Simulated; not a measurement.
# Ta3N5: the cost of one run

Program: an electronic-structure code. PAW datasets, plane waves. No spin polarisation and no zero-point or thermal motion.

## Step 1: The structure to begin with

The cell was relaxed beforehand with r2SCAN.

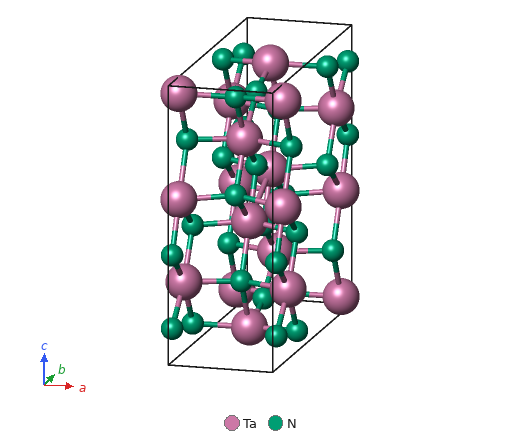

The cell seen slightly off an axis (tantalum pink, nitrogen teal). The conventional cell is drawn.

The structure in full:

Space group Cmcm (No. 63). a = 3.872 Å, b = 10.260 Å, c = 10.297 Å, α = 90.00°, β = 90.00°, γ = 90.00°
| atom | site | symmetry | x | y | z |
| --- | --- | --- | --- | --- | --- |
| Ta | 4c | m2m | 0.0000 | 0.1967 | 0.7500 |
| Ta | 8f | m.. | 0.0000 | 0.1333 | 0.0600 |
| N | 4c | m2m | 0.5000 | 0.2630 | 0.7500 |
| N | 8f | m.. | 0.0000 | 0.0470 | 0.6187 |
| N | 8f | m.. | 0.0000 | 0.3079 | 0.5741 |

## Step 2: PBE bands along the symmetry lines

File input.yaml:

```yaml
crystal:
  lattice:
    - [1.9361813757, -5.1301630488, 0.0]
    - [1.9361813757, 5.1301630488, 0.0]
    - [0.0, 0.0, 10.2972280424]
  atoms:
    - { symbol: Ta, position: [0.8032532823, 0.1967467177, 0.25] }
    - { symbol: Ta, position: [0.1967467177, 0.8032532823, 0.75] }
    - { symbol: Ta, position: [0.8666648794, 0.1333351206, 0.5599947407] }
    - { symbol: Ta, position: [0.1333351206, 0.8666648794, 0.0599947407] }
    - { symbol: Ta, position: [0.1333351206, 0.8666648794, 0.4400052593] }
    - { symbol: Ta, position: [0.8666648794, 0.1333351206, 0.9400052593] }
    - { symbol: "N", position: [0.2369586185, 0.7630413815, 0.25] }
    - { symbol: "N", position: [0.7630413815, 0.2369586185, 0.75] }
    - { symbol: "N", position: [0.9530138641, 0.0469861359, 0.1187350852] }
    - { symbol: "N", position: [0.0469861359, 0.9530138641, 0.6187350852] }
    - { symbol: "N", position: [0.0469861359, 0.9530138641, 0.8812649148] }
    - { symbol: "N", position: [0.9530138641, 0.0469861359, 0.3812649148] }
    - { symbol: "N", position: [0.6920968299, 0.3079031701, 0.0740770242] }
    - { symbol: "N", position: [0.3079031701, 0.6920968299, 0.5740770242] }
    - { symbol: "N", position: [0.3079031701, 0.6920968299, 0.9259229758] }
    - { symbol: "N", position: [0.6920968299, 0.3079031701, 0.4259229758] }
kpoints:
  mp_grid: { grid: [8, 8, 4] }
  band_path:
    path:
      - [[0.0, 0.0, 0.0], [-0.5, 0.5, 0.0], [-0.285609817569, 0.714390182431, 0.0]]
      - [[0.285609817569, 0.285609817569, 0.0], [0.0, 0.0, 0.0], [0.0, 0.0, 0.5], [0.285609817569, 0.285609817569, 0.5]]
      - [[-0.285609817569, 0.714390182431, 0.5], [-0.5, 0.5, 0.5], [-0.5, 0.5, 0.0]]
      - [[0.0, 0.0, 0.0], [2.094612411655e-18, 0.5, 0.0], [2.094612411655e-18, 0.5, 0.5], [0.0, 0.0, 0.5], [-0.5, 0.5, 0.5]]
    npoints: 10
hamiltonian:
  xc: pbe
scf:
  occupations: { method: fermi_dirac, width: 0.02 }
  n_extra_bands: 8
output:
  forces: true
  stress: true
  eigenvalues: true
```

The run is started by

```console
> dft run input.yaml --threads 8 --pin off --max-ram 20275MiB --backend cpu --events-out ev --progress --plain --runs-dir out
```

**Question.** How long does this run take on 8 threads of AMD EPYC 9R45 (Zen 5), shared host, and how much memory does it need?

About 5.1 s, with a peak of 1.5 GiB.
